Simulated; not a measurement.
## C$_{12}$F: geometry relaxation (part 1 of 3)

The run: geometry relaxation of C$_{12}$F (slab, 13 atoms in the cell). Method and program: DFT PBE, scalar-relativistic, plane waves, PAW, PAW set soft_1, no spin polarisation.

The structure derives from a Materials Project entry. The input holds or restrains some coordinates. Forces given for the steps count only the free coordinates. Figures and captions count atoms from 1; the log counts them from 0 in places.

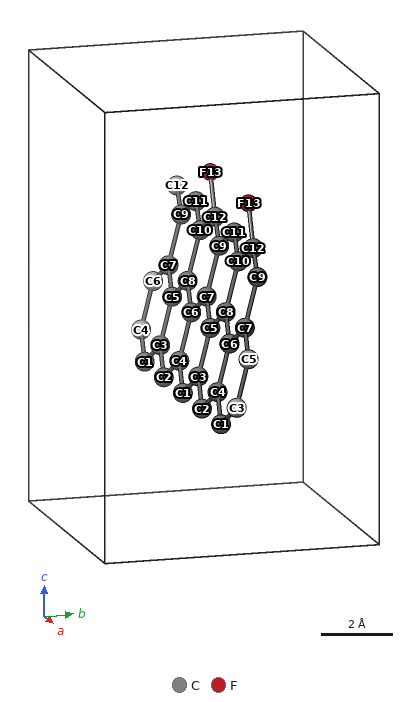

Figure 1. The starting structure (ball-and-stick view of the 2 repeat of the cell, with the vacuum cut short, seen slightly off an axis; neighbours outside the cell are drawn fainter; atoms are numbered from 1 in the order of the input). An atom can appear more than once, as a periodic image.

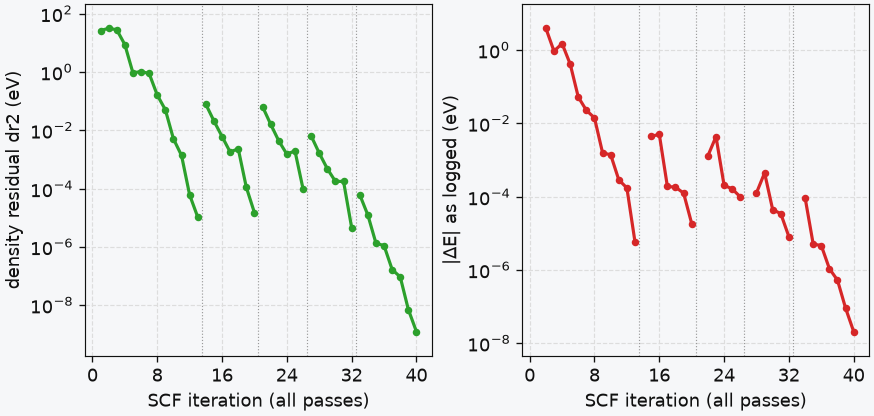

Figure 2. Convergence of the self-consistent field: density residual dr2 and size of the energy change against the SCF iteration. The dotted lines part the SCF passes of the relaxation: geometry steps, rejected trials and re-solves on a re-selected basis. The 5 passes take 6 to 13 iterations each, 40 in all.

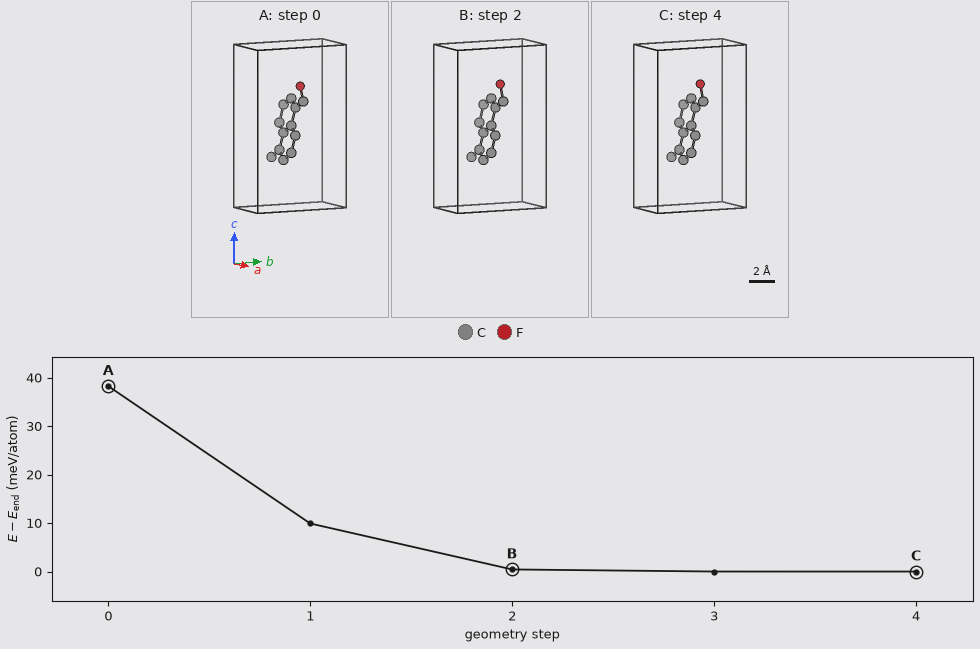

Figure 3. Frames of the restrained relaxation (ball-and-stick view of the cell of the calculation, with the vacuum cut short, seen slightly off an axis) above the curves, on which the letters mark them (the first geometry is step 0 here and step 1 in the log).

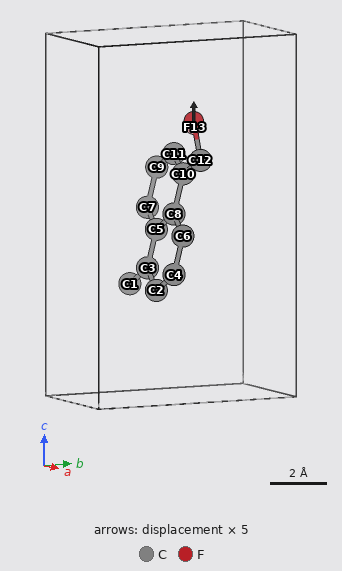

Figure 4. Start (faint) and end (solid) with the displacements as black arrows, magnified 5 times (ball-and-stick view of the cell of the calculation, with the vacuum cut short, seen slightly off an axis). The energy falls by 38.3 meV per atom in 4 geometry steps. Largest force component: 6.3 eV/Å at the start, 0.00086 eV/Å at the end. The atom that moves furthest is F13 (0.18 Å). C stays in place. The lattice vectors keep their values. Distances before and after: C12–F13 1.328 → 1.493 Å. Among the angles that change: C10–C12–F13 88.4° → 91.6°, C9–C12–F13 143.2° → 140.0°. (Atoms are counted from 1 in the order of the input.)

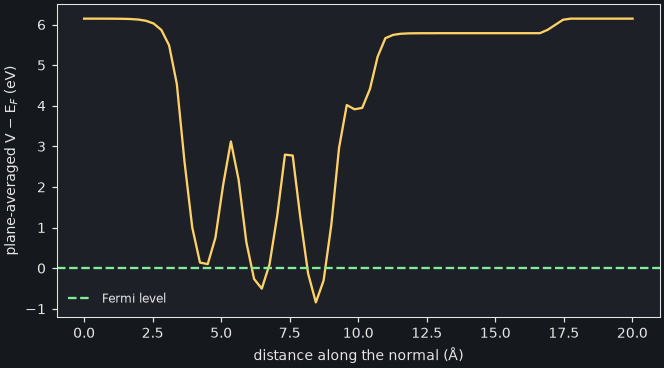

Figure 5. Plane average of the electrostatic potential energy of an electron across the cell, from the Fermi level. The vacuum level lies 5.79 eV above the Fermi level on the upper side and 6.15 eV on the lower.

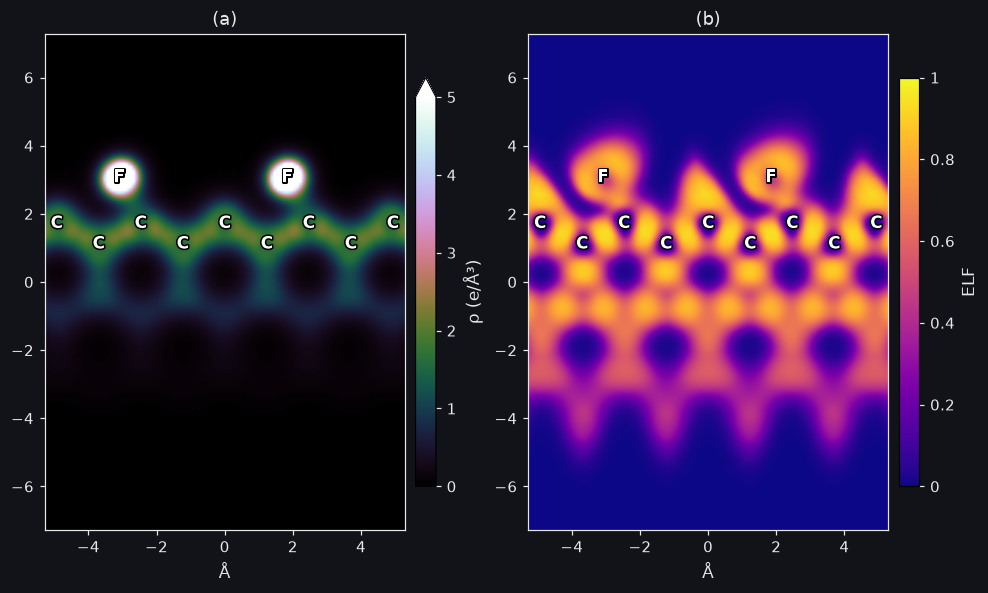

Figure 6. (a) valence charge density (pseudo); (b) ELF on the (010) plane of the calculation cell, a cut from vacuum to vacuum. The section cuts through C and F sites. C–C (1.38 Å): the density is about 2.2 e/Å³ at the midpoint, a local maximum along the line; the ELF peaks at about 0.90 between the atoms, which marks a shared electron pair. The density dies away to nearly zero in the vacuum. The fields are those of the smooth PAW valence density.

The input that produced these results follows, with the program's output.

### Input file
```yaml
crystal:
  lattice:
    - [4.9326910638, 0.0, 0.0]
    - [-1.2331727659, 8.7858796652, 0.0]
    - [0.0, 0.0, 20.2907138818]
  atoms:
    - { symbol: C, position: [0.0197005045, 0.0788020181, 0.197134513] }
    - { symbol: C, position: [0.5197005045, 0.0788020181, 0.197134513] }
    - { symbol: C, position: [0.2746256306, 0.0985025226, 0.2311704222] }
    - { symbol: C, position: [0.7746256306, 0.0985025226, 0.2311704222] }
    - { symbol: C, position: [0.2844758829, 0.1379035317, 0.2992422405] }
    - { symbol: C, position: [0.7844758829, 0.1379035317, 0.2992422405] }
    - { symbol: C, position: [0.0392966979, 0.1571967124, 0.3324023561] }
    - { symbol: C, position: [0.5392966979, 0.1571967124, 0.3324023561] }
    - { symbol: C, position: [0.0496769462, 0.1987212371, 0.4035397332] }
    - { symbol: C, position: [0.5496769462, 0.1987212371, 0.4035397332] }
    - { symbol: C, position: [0.3040736101, 0.2163107364, 0.4332382751] }
    - { symbol: C, position: [0.8040736101, 0.2163107364, 0.4332382751] }
    - { symbol: F, position: [0.6790736101, 0.2163107364, 0.4911863235] }
basis:
  ecutwfc: 420
kpoints:
  mp_grid: { grid: [6, 3, 1] }
hamiltonian:
  xc: pbe
  pseudopotentials: { kind: paw, paw: { folder: soft_1 } }
scf:
  occupations: { method: gaussian, width: 0.1 }
output:
  forces: true
  eigenvalues: true
  write_density: true
  write_potential: true
  elf: true
  volumetric_format: npy
relax:
  adjacent_minimum: "off"
  f_tol: 0.025
  max_steps: 16
  constraints:
    - { sites: [0, 1, 2, 3, 4, 5, 6, 7, 8, 9, 10, 11] }
    - { sites: [12], fix: xy }
efield:
  axis: 3
  dipole_correction: true
  ramp_width: 0.04
```

Command:
```bash
dft run input.yaml --threads 4 --pin off --max-ram 12288MiB --backend cpu --events-out ev --progress --plain --runs-dir out
```

### What the program printed
```
Engine: dft, aarch64-unknown-linux-gnu
Pseudopotentials: kind: paw
Pseudopotential: C, paw, valence charge 4, recommended cutoff 420 eV (normal), [file]
Pseudopotential: F, paw, valence charge 7, recommended cutoff 420 eV (normal), [file]
Functional definition: PBE
  parameter kappa = 0.804
  parameter beta = 0.06672455060314922
  exchange = pbe_x(kappa = kappa, mu = beta*pi^2/3)
  correlation = pbe_c(beta = beta)
Crystal: 13 atoms, lattice volume = 879.360 Å³
Basis set: ecut = 420 eV, 17169 PW (Γ), exchange–correlation on 72×120×288 points (8 copies of the dense FFT grid, shifted against one another)
Bands: 41, of which v1, the nominal top of the filled ones, is band 28 counted from 1 (27 counted from 0)
Symmetry: 1 space group operations
Space group: P1 (ITA 1), of the structure as read, at distance tolerance 9.6e-5 Å
k-points: 10 of 18 (time reversal used)
Non-local potential: C, projectors of the file, l = 0: 2, l = 1: 2, l = 2: 1
Non-local potential: F, projectors of the file, l = 0: 2, l = 1: 2, l = 2: 1
PAW form: soft (Blöchl's): semilocal exchange-correlation on the pseudo side does not see the compensation charge
PAW one-centre angular grid: C, 110 points (default); XC on 64 Gauss nodes
PAW one-centre angular grid: F, 110 points (default); XC on 64 Gauss nodes
Initial density: superposition of atomic densities (neutral atoms: chi_scale 0, normalization atom)
Initial wavefunctions: pseudopotential atomic-orbital guess
Functional: x = pbe(κ = 0.804, μ = 0.2195149727645171), c = pbe(β = 0.06672455060314922)
SCF iter   1: F=—  HF=-3813.612122 eV  |F-HF|=—  |Δ(HF+E_count)|=         —  Δρ=4.84e-2  dr2=2.68e1  ethr=3.10e-3  p=0.000 e·Å  D=6.06e-8 V/Å  ΔV_dip=-0.00 eV  dr2_dipole=2.60e0  V_vac-E_F(+/−)=8.57/8.57 eV  ⟨swp⟩=8.9  Hψ=2432  notcnv=0  defer=29
efield: sawtooth ramp at fractional position 0.8242 (placed from the atoms, in the widest stretch of the axis that holds none; the zero of the levels goes with the place), width 0.0400; the density the first Hamiltonian is built on has a dipole p = 0.000 e·Å; the dipole correction subtracts the counter field D = 6.06e-8 V/Å, which shifts the + side's vacuum level by -0.00 eV against the − side's; the planar-averaged density in the ramp window peaks in size at 2.1e-7 e/Å³
preconditioner: auto → LDOS  [insulator: Δε(μ)=0.197 eV  Ē_g=14.225 eV  σ=0.100 eV  W_gap=0.83  n_scr=84 (ndim 8)  ℏωp=9.1 eV  f_vac=0.775  D(μ)=2.51/eV (n_scr^D=6)  ε∞_Penn≈1.4  β→1.0]
SCF iter   2: F=—  HF=-3809.640618 eV  |F-HF|=—  |Δ(HF+E_count)|=    3.97e0  Δρ=3.16e-2  dr2=3.20e1  ethr=3.10e-3  p=0.660 e·Å  D=1.36e-1 V/Å  ΔV_dip=-2.75 eV  dr2_dipole=7.36e0  V_vac-E_F(+/−)=3.53/6.28 eV  ⟨swp⟩=7.6  Hψ=1321  notcnv=0  defer=43
SCF iter   3: F=—  HF=-3808.697499 eV  |F-HF|=—  |Δ(HF+E_count)|=   9.43e-1  Δρ=2.59e-2  dr2=2.86e1  ethr=3.10e-3  p=-0.005 e·Å  D=-9.26e-4 V/Å  ΔV_dip=0.02 eV  dr2_dipole=6.13e0  V_vac-E_F(+/−)=6.24/6.22 eV  ⟨swp⟩=4.4  Hψ=929  notcnv=0  defer=70
SCF iter   4: F=—  HF=-3807.175185 eV  |F-HF|=—  |Δ(HF+E_count)|=    1.52e0  Δρ=1.50e-2  dr2=8.82e0  ethr=3.10e-3  p=0.093 e·Å  D=1.91e-2 V/Å  ΔV_dip=-0.39 eV  dr2_dipole=1.94e0  V_vac-E_F(+/−)=5.94/6.33 eV  ⟨swp⟩=2.7  Hψ=566  notcnv=0  defer=76
SCF iter   5: F=—  HF=-3806.755468 eV  |F-HF|=—  |Δ(HF+E_count)|=   4.20e-1  Δρ=8.17e-3  dr2=9.44e-1  ethr=3.10e-3  p=0.207 e·Å  D=4.26e-2 V/Å  ΔV_dip=-0.87 eV  dr2_dipole=9.62e-2  V_vac-E_F(+/−)=5.48/6.34 eV  ⟨swp⟩=3.2  Hψ=573  notcnv=0  defer=79
SCF iter   6: F=—  HF=-3806.702760 eV  |F-HF|=—  |Δ(HF+E_count)|=   5.27e-2  Δρ=6.57e-3  dr2=1.05e0  ethr=1.72e-3  p=0.224 e·Å  D=4.61e-2 V/Å  ΔV_dip=-0.94 eV  dr2_dipole=2.07e-1  V_vac-E_F(+/−)=5.39/6.32 eV  ⟨swp⟩=3.0  Hψ=471  notcnv=0  defer=69
SCF iter   7: F=—  HF=-3806.679818 eV  |F-HF|=—  |Δ(HF+E_count)|=   2.29e-2  Δρ=4.70e-3  dr2=9.00e-1  ethr=1.72e-3  p=0.187 e·Å  D=3.84e-2 V/Å  ΔV_dip=-0.78 eV  dr2_dipole=2.09e-1  V_vac-E_F(+/−)=5.41/6.19 eV  ⟨swp⟩=2.7  Hψ=465  notcnv=0  defer=61
SCF iter   8: F=—  HF=-3806.665608 eV  |F-HF|=—  |Δ(HF+E_count)|=   1.42e-2  Δρ=2.41e-3  dr2=1.64e-1  ethr=1.64e-3  p=0.199 e·Å  D=4.09e-2 V/Å  ΔV_dip=-0.83 eV  dr2_dipole=3.41e-2  V_vac-E_F(+/−)=5.34/6.17 eV  ⟨swp⟩=1.4  Hψ=369  notcnv=0  defer=61
SCF iter   9: F=—  HF=-3806.664031 eV  |F-HF|=—  |Δ(HF+E_count)|=   1.58e-3  Δρ=1.76e-3  dr2=5.13e-2  ethr=2.98e-4  p=0.203 e·Å  D=4.17e-2 V/Å  ΔV_dip=-0.85 eV  dr2_dipole=7.32e-3  V_vac-E_F(+/−)=5.30/6.15 eV  ⟨swp⟩=1.1  Hψ=397  notcnv=0  defer=61
SCF iter  10: F=—  HF=-3806.662634 eV  |F-HF|=—  |Δ(HF+E_count)|=   1.40e-3  Δρ=7.15e-4  dr2=5.14e-3  ethr=9.32e-5  p=0.201 e·Å  D=4.14e-2 V/Å  ΔV_dip=-0.84 eV  dr2_dipole=1.80e-4  V_vac-E_F(+/−)=5.31/6.15 eV  ⟨swp⟩=1.2  Hψ=351  notcnv=0  defer=61
SCF iter  11: F=—  HF=-3806.662344 eV  |F-HF|=—  |Δ(HF+E_count)|=   2.90e-4  Δρ=3.83e-4  dr2=1.38e-3  ethr=9.34e-6  p=0.199 e·Å  D=4.09e-2 V/Å  ΔV_dip=-0.83 eV  dr2_dipole=6.68e-6  V_vac-E_F(+/−)=5.31/6.14 eV  ⟨swp⟩=1.5  Hψ=433  notcnv=0  defer=61
SCF iter  12: F=—  HF=-3806.662170 eV  |F-HF|=—  |Δ(HF+E_count)|=   1.74e-4  Δρ=7.62e-5  dr2=6.10e-5  ethr=2.51e-6  p=0.198 e·Å  D=4.08e-2 V/Å  ΔV_dip=-0.83 eV  dr2_dipole=7.23e-6  V_vac-E_F(+/−)=5.30/6.13 eV  ⟨swp⟩=2.0  Hψ=359  notcnv=0  defer=61
SCF iter  13: F=-3806.662172 eV  HF=-3806.662175 eV  |F-HF|=3.94e-6  |Δ(HF+E_count)|=   5.87e-6  Δρ=2.95e-5  dr2=1.06e-5  ethr=2.84e-8  p=0.197 e·Å  D=4.06e-2 V/Å  ΔV_dip=-0.82 eV  dr2_dipole=9.66e-7  V_vac-E_F(+/−)=5.30/6.13 eV  ⟨swp⟩=33.3  Hψ=5400  notcnv=0
SCF 1 converged in 13 iterations: F = -3806.662172 eV  dr2 = 1.06e-5
  greatest PAW one-centre occupation: 0.936 electrons in one spin orbital (limit 2), on the F atom at site 12 (counted from 0), in its partial waves of l = 0
relax step   1: F+E_penalty+E_count = -3806.66217155 eV  Δ(F+E_penalty+E_count) = +0.000e0 eV  max|allowed force component| = 6.284e0 eV/Å  Δτ_max = 0.0000 Å  (13 SCF iters, dr2 threshold 1.56e-5 eV, accepted)
Initial density: handed on by an earlier stage of this run
Initial wavefunctions: those handed on with the density
iter 1 solved again at ethr=1.42e-4 eV; its pass at ethr=3.10e-3 eV (dr2=7.81e-2 eV) is discarded
SCF iter   1: F=—  HF=-3807.039804 eV  |F-HF|=—  |Δ(HF+E_count)|=         —  Δρ=5.90e-3  dr2=7.89e-2  ethr=1.42e-4  p=0.197 e·Å  D=4.06e-2 V/Å  ΔV_dip=-0.82 eV  dr2_dipole=7.93e-3  V_vac-E_F(+/−)=5.31/6.14 eV  ⟨swp⟩=1.0  Hψ=1450  notcnv=0  defer=66
efield: sawtooth ramp at fractional position 0.8242 (handed on by an earlier solve), width 0.0400; the density the first Hamiltonian is built on has a dipole p = 0.197 e·Å; the dipole correction subtracts the counter field D = 4.06e-2 V/Å, which shifts the + side's vacuum level by -0.82 eV against the − side's; the planar-averaged density in the ramp window peaks in size at 2.9e-7 e/Å³
preconditioner: auto → LDOS  [metal: Δε(μ)=0.047 eV  Ē_g=12.560 eV  σ=0.100 eV  W_gap=0.26  n_scr=84 (ndim 8)  ℏωp=9.1 eV  f_vac=0.796  D(μ)=10.35/eV (n_scr^D=44)  β→1.0]
SCF iter   2: F=—  HF=-3807.035351 eV  |F-HF|=—  |Δ(HF+E_count)|=   4.45e-3  Δρ=1.85e-3  dr2=2.11e-2  ethr=1.42e-4  p=0.154 e·Å  D=3.17e-2 V/Å  ΔV_dip=-0.64 eV  dr2_dipole=6.89e-4  V_vac-E_F(+/−)=5.49/6.14 eV  ⟨swp⟩=2.5  Hψ=693  notcnv=0  defer=66
SCF iter   3: F=—  HF=-3807.030270 eV  |F-HF|=—  |Δ(HF+E_count)|=   5.08e-3  Δρ=6.54e-4  dr2=6.18e-3  ethr=3.83e-5  p=0.159 e·Å  D=3.27e-2 V/Å  ΔV_dip=-0.66 eV  dr2_dipole=2.86e-5  V_vac-E_F(+/−)=5.47/6.13 eV  ⟨swp⟩=2.0  Hψ=751  notcnv=0  defer=66
SCF iter   4: F=—  HF=-3807.030461 eV  |F-HF|=—  |Δ(HF+E_count)|=   1.91e-4  Δρ=3.57e-4  dr2=1.82e-3  ethr=1.12e-5  p=0.154 e·Å  D=3.16e-2 V/Å  ΔV_dip=-0.64 eV  dr2_dipole=1.90e-5  V_vac-E_F(+/−)=5.49/6.14 eV  ⟨swp⟩=1.0  Hψ=344  notcnv=0  defer=66
SCF iter   5: F=—  HF=-3807.030644 eV  |F-HF|=—  |Δ(HF+E_count)|=   1.83e-4  Δρ=3.98e-4  dr2=2.35e-3  ethr=3.31e-6  p=0.148 e·Å  D=3.06e-2 V/Å  ΔV_dip=-0.62 eV  dr2_dipole=2.19e-4  V_vac-E_F(+/−)=5.52/6.14 eV  ⟨swp⟩=2.0  Hψ=551  notcnv=0  defer=66
SCF iter   6: F=—  HF=-3807.030518 eV  |F-HF|=—  |Δ(HF+E_count)|=   1.26e-4  Δρ=9.81e-5  dr2=1.11e-4  ethr=3.31e-6  p=0.147 e·Å  D=3.03e-2 V/Å  ΔV_dip=-0.61 eV  dr2_dipole=2.64e-6  V_vac-E_F(+/−)=5.52/6.14 eV  ⟨swp⟩=1.0  Hψ=344  notcnv=0  defer=66
SCF iter   7: F=-3807.030541 eV  HF=-3807.030536 eV  |F-HF|=4.72e-6  |Δ(HF+E_count)|=   1.86e-5  Δρ=3.72e-5  dr2=1.50e-5  ethr=1.82e-7  p=0.147 e·Å  D=3.02e-2 V/Å  ΔV_dip=-0.61 eV  dr2_dipole=2.96e-7  V_vac-E_F(+/−)=5.52/6.14 eV  ⟨swp⟩=23.4  Hψ=4471  notcnv=0
SCF 2 converged in 7 iterations: F = -3807.030541 eV  dr2 = 1.50e-5
  greatest PAW one-centre occupation: 0.935 electrons in one spin orbital (limit 2), on the F atom at site 12 (counted from 0), in its partial waves of l = 0
relax step   2: F+E_penalty+E_count = -3807.03054117 eV  Δ(F+E_penalty+E_count) = -3.684e-1 eV  max|allowed force component| = 2.789e0 eV/Å  Δτ_max = 0.0831 Å  (7 SCF iters, dr2 threshold 1.00e-4 eV, accepted)
```

The PBE relaxation behind this (13 atoms in its input) took 1.8 min (wall time) on 4 threads of Arm Neoverse N1, with a peak memory of 1.3 GiB. The host was shared, so the time is rough. The program was a development build.
